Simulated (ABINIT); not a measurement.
# Ag3SI (Pm-3m): one start, several treatments of the self-energy, part 2 of 2

How much does the gap of Ag3SI (Pm-3m) depend on the approximation to the self-energy?

ABINIT 10.8.3; PBEsol and many-body steps on it, plane waves. Known limits of the many-body steps: not at the basis limit; d shell near the gap, gap tends to lie low; no spin-orbit coupling; coarse k mesh.

So far. Step 4 (G0W0, Godby-Needs plasmon pole): The gap on the mesh goes from 0.67 eV to 1.38 eV, a correction of +0.70 eV. Step 5 (G0W0, von der Linden-Horsch plasmon pole): Against G0W0 in ABINIT (2×2×2 mesh, 112 bands, screening to 114.3 eV, Godby-Needs plasmon pole), the gap moves by −0.034 eV.

### 6. G0W0, Engel-Farid plasmon pole

Level of this step: G0W0 on PBEsol, plane waves, norm-conserving pseudopotentials (ABINIT).

run.abi

```
acell 3*1.0 Angstrom
rprim 
  4.890000000000 0.000000000000 0.000000000000
  0.000000000000 4.890000000000 0.000000000000
  0.000000000000 0.000000000000 4.890000000000
ntypat 3
znucl 47 16 53
natom 5
typat 1 1 1 2 3
xred 
  0.500000000000 0.500000000000 0.000000000000
  0.000000000000 0.500000000000 0.500000000000
  0.500000000000 0.000000000000 0.500000000000
  0.500000000000 0.500000000000 0.500000000000
  0.000000000000 0.000000000000 0.000000000000
pp_dirpath "pseudos"
pseudos "Ag.upf, S.upf, I.upf"
ecut 37
ngkpt 2 2 2
nshiftk 1
shiftk 0 0 0
kptopt 1
chksymbreak 0
istwfk *1
occopt 1
irdwfk 1
optdriver 4
nband 112
gwcalctyp 0
ecutsigx 37
symsigma 1
nkptgw 2
kptgw 
  0.5000000000 0.5000000000 0.0000000000
  0.0000000000 0.0000000000 0.0000000000
bdgw 
  34 37
  33 38
ecuteps 4.2
irdscr 1
ppmodel 4
indata_prefix "in"
outdata_prefix "out"
tmpdata_prefix "tmp"
```

Run with:

```sh
$ OMP_NUM_THREADS=1 mpirun -n 4 abinit run.abi > log
```

Numbers of over 12 decimals in the logs are rounded to 6 here.

What it wrote:

```text
.Version 10.8.3 of ABINIT. v10.8.2 released Aug 2026.

 Symmetries : space group Pm -3 m (#221); Bravais cP (primitive cubic)
[... echo of the input left out ...]
== DATASET  1 ==================================================================
-   mpi_nproc: 4, omp_nthreads: 1 (-1 if OMP is not activated)

--- !DatasetInfo
iteration_state: {dtset: 1, }
dimensions: {natom: 5, nkpt: 4, mband: 112, nsppol: 1, nspinor: 1, nspden: 1, mpw: 8480, }
cutoff_energies: {ecut:  37.0, pawecutdg:  -1.0, }
[...]
Band     E0 <VxcDFT>   SigX SigC(E0)      Z dSigC/dE  Sig(E)    E-E0       E
[...]
37   7.703 -12.962  -8.540  -3.543   0.817  -0.224 -12.244   0.719   8.421
       38   7.703 -12.962  -8.540  -3.543   0.817  -0.224 -12.244   0.719   8.421

== END DATASET(S) ==============================================================
================================================================================

 -outvars: echo values of variables after computation  --------
           etotal      0.0000000000E+00
            nband         112
             nkpt           4
          spgroup         221
 [... the other variables as echoed above ...]

 Calculation completed.
```

Run time: 14 s. Hardware: 4 MPI ranks of Intel Xeon Platinum 8175M at 2.50GHz (Skylake/Cascade Lake), shared host; peak memory 1.2 GiB.

This step gave:

* G0W0 gap on the points computed: 1.329 eV
* starting gap on the mesh: 0.6743 eV
* k of the valence top: 0.5, 0.5, 0
* k of the conduction bottom: 0, 0, 0
* least direct G0W0 gap on the computed points: 1.489 eV

Against G0W0 in ABINIT (2×2×2 mesh, 112 bands, screening to 114.3 eV, Godby-Needs plasmon pole), the gap moves by −0.048 eV.

### 7. One-shot Hartree-Fock

This step: one-shot Hartree-Fock on PBEsol, plane waves, norm-conserving pseudopotentials.

run.abi: that of step 6 with these lines changed.

```diff
@@ -27,4 +27,4 @@
 optdriver 4
-nband 112
-gwcalctyp 0
+nband 39
+gwcalctyp 5
 ecutsigx 37
@@ -38,5 +38,4 @@
   33 38
-ecuteps 4.2
-irdscr 1
-ppmodel 4
+ixc_sigma 40
+fftgw 31
 indata_prefix "in"
```

What it wrote:

```text
.Version 10.8.3 of ABINIT. v10.8.2 released Aug 2026.

 Symmetries : space group Pm -3 m (#221); Bravais cP (primitive cubic)
[... echo of the input left out ...]
== DATASET  1 ==================================================================
-   mpi_nproc: 4, omp_nthreads: 1 (-1 if OMP is not activated)

--- !DatasetInfo
iteration_state: {dtset: 1, }
dimensions: {natom: 5, nkpt: 4, mband: 39, nsppol: 1, nspinor: 1, nspden: 1, mpw: 8480, }
cutoff_energies: {ecut:  37.0, pawecutdg:  -1.0, }
[...]
Band     E0 <VxcDFT>   SigX SigC(E0)      Z dSigC/dE  Sig(E)    E-E0       E
[...]
37   7.703 -12.962  -8.540   0.000   1.000   0.000  -8.540   4.422  12.125
       38   7.703 -12.962  -8.540   0.000   1.000   0.000  -8.540   4.422  12.125

== END DATASET(S) ==============================================================
================================================================================

 -outvars: echo values of variables after computation  --------
           etotal      0.0000000000E+00
            nband          39
             nkpt           4
          spgroup         221
 [... the other variables as echoed above ...]

 Calculation completed.
```

It took 7.4 s on 4 MPI ranks; peak memory 1 GiB; 29 s of CPU time.

Numbers from this step:

```
quasiparticle gap on the points computed              : 7.453 eV
starting gap on the mesh                              : 0.6743 eV
k of the valence top                                  : 0.5, 0.5, 0
k of the conduction bottom                            : 0, 0, 0
least direct quasiparticle gap on the computed points : 8.5 eV
```

Against G0W0 in ABINIT (2×2×2 mesh, 112 bands, screening to 114.3 eV, Godby-Needs plasmon pole), the gap moves by +6.076 eV.

### 8. Side by side

Times are wall times on 4 MPI ranks of Intel Xeon Platinum 8175M at 2.50GHz (Skylake/Cascade Lake), shared host, good to a factor of about two. A run's time includes the screening step that it read.

| run | mesh | bands | screening cutoff (eV) | DFT gap (eV) | gap on the mesh (eV) | direct (eV) | ε∞ used | time |
| --- | --- | --- | --- | --- | --- | --- | --- | --- |
| G0W0, Godby-Needs plasmon pole | 2×2×2 | 112 | 114.3 | 0.674 | 1.377 | 1.599 | 22.47 | 85 s |
| G0W0, von der Linden-Horsch plasmon pole | 2×2×2 | 112 | 114.3 | 0.674 | 1.343 | 1.430 | 22.47 | 79 s |
| G0W0, Engel-Farid plasmon pole | 2×2×2 | 112 | 114.3 | 0.674 | 1.329 | 1.489 | 22.47 | 74 s |
| one-shot Hartree-Fock | 2×2×2 | - | - | 0.674 | 7.453 | 8.500 | - | 7.4 s |

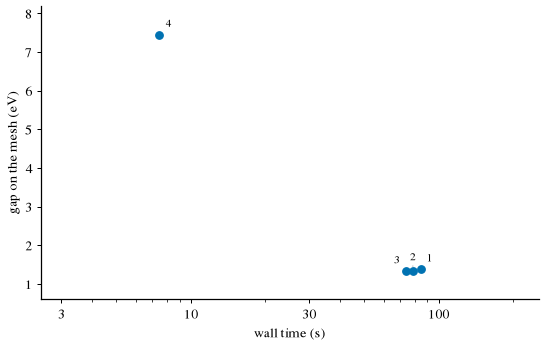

Result against wall time. Points are numbered: 1 G0W0, Godby-Needs plasmon ; 2 G0W0, von der Linden-Horsc; 3 G0W0, Engel-Farid plasmon ; 4 one-shot Hartree-Fock.

### 9. Outcome

- G0W0, Godby-Needs plasmon pole: 1.377 eV
- G0W0, von der Linden-Horsch plasmon pole: 1.343 eV
- G0W0, Engel-Farid plasmon pole: 1.329 eV
- one-shot Hartree-Fock: 7.453 eV
- known limits: not at the basis limit; d shell near the gap, gap tends to lie low; no spin-orbit coupling; coarse k mesh

G0W0, von der Linden-Horsch plasmon pole: −0.034 eV against G0W0, Godby-Needs plasmon pole. G0W0, Engel-Farid plasmon pole: −0.048 eV against G0W0, Godby-Needs plasmon pole. One-shot Hartree-Fock: +6.076 eV against G0W0, Godby-Needs plasmon pole. Bare exchange alone opens the gap to 7.45 eV; against G0W0, correlation takes back 6.08 eV. Bands and cutoff are finite, so the gap is not at the basis limit. The miss can reach some tenths of an eV and take either sign; the mesh is an error of its own. In the G0W0 runs levels were corrected at 2 k points alone, so a gap called «on the mesh» is the least over those, and an edge elsewhere would be missed. The 2×2×2 mesh is coarse for this cell, which bears on the long-range parts of exchange and screening. A d shell, filled or nearly so, lies near the gap. One-shot GW converges very slowly in bands there, not always from below, and on a semilocal start the gap tends to come out low; starts rich in exact exchange can overshoot instead. The many-body steps are scalar-relativistic: spin-orbit coupling is not in them.

[Paths, hosts, dates, memory and timing lines, banners, echoed tables and standing remarks are left out of the program output.]

[Logs are printed without paths, hosts, clocks, repeated set-up lines and the standing remarks that a program may print on its own settings, such as how far it seeks lower states.]

[Runs of the session that timed out or met a known fault of the program may be left out.]

[Hosts, paths, dates, database ids (printed as entryN), source tags and the programs' standing remarks are cut or masked in the printed files.]

[G0W0 gaps are taken among the corrected bands and points alone; a level outside them can change the order at an edge.]

[Where the unnamed code stands beside ABINIT at settings called matched, ABINIT's density can come from a denser mesh and the files from another edition; pairs whose starting gaps differed by over 0.03 eV were left out, so agreement reads better than it is.]
